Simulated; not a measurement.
# The crystal structure of PbSe

PbSe, orthorhombic, space group Cmcm (No. 63), with a = 4.197 Å, b = 11.653 Å and c = 4.369 Å. The picture shows the structure after relaxing cell and atoms with LDA.

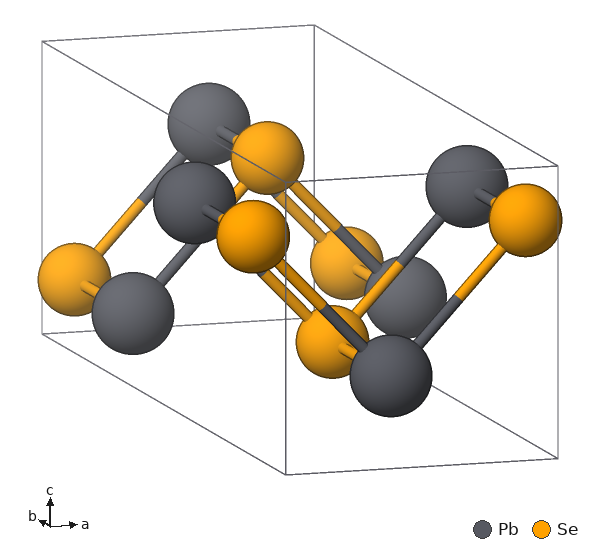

An atom on a face belongs half to this cell, one on an edge a quarter and one at a corner an eighth, since the neighbouring cells share it. That gives:

```
element      place  drawn  share of each  atoms
     Pb  on a face      4            1/2      2
     Pb     inside      2              1      2
     Se  on a face      4            1/2      2
     Se     inside      2              1      2
```

So the cell holds 4 Pb and 4 Se, which is four formula units of PbSe.

Its volume is 213.68 Å³ and the atoms in it weigh 1144.68 u, so the density is 1144.68 × 1.6605 / 213.68 = 8.90 g/cm³.

PbSe normally takes another structure (Fm3̄m).

Measured cost: 33 s on 4 threads of Arm Neoverse V2, shared host (cell relaxation, LDA, PbSe, 4 atoms, k-mesh 8×8×6, cutoff 420 eV).
